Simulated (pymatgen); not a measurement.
# Li₂SiF₆ seen with X-rays and with neutrons

Li₂SiF₆ in the trigonal space group P321, a = 8.129 Å and c = 4.473 Å (computed by DFT). The two patterns below are simulations from the same structure, for Mo Kα₁ radiation (0.7093 Å) and neutrons of 1.909 Å (without magnetic scattering). The axis Q = 4π sin θ/λ doesn’t depend on the wavelength, so lines of the same planes stand at the same place.

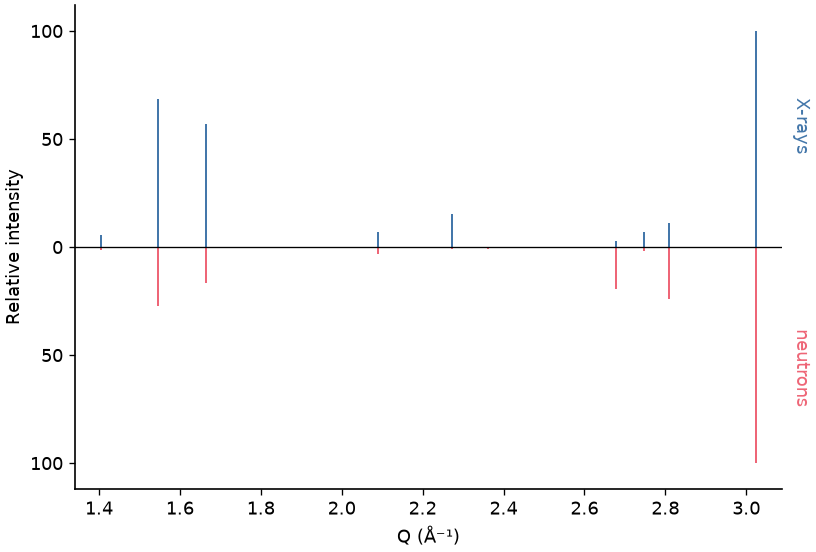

(301), at d = 2.078 Å, is the strongest line with both in the range shown. (110) goes from 69 % with X-rays to 27 % with neutrons. X-rays scatter from electrons, so Si with 14 of them outweighs Li with 3, and the atoms' scattering falls off towards high Q. Neutrons scatter from nuclei, without such a fall-off, and with scattering lengths that have nothing to do with the number of electrons: 4.1 fm for Si, 5.7 fm for F and −1.9 fm for Li. The negative sign of Li means a phase opposite to that of the other nuclei. The X-ray pattern was computed with B factors of 0.9 to 1.1 Å², the neutron pattern with the atoms at rest. Both patterns are scaled to their strongest line in the range shown; lines under about 1 % are missing. The run says nothing on whether this crystal structure is the stable one.

Wall times of the underlying runs (pymatgen, Li2SiF6), all on 1 thread of Intel Xeon Platinum 8375C at 2.90GHz (Ice Lake), shared host:

| run | wall time |
| --- | --- |
| X-ray powder pattern | 3.6 s |
| neutron powder pattern | 3.8 s |
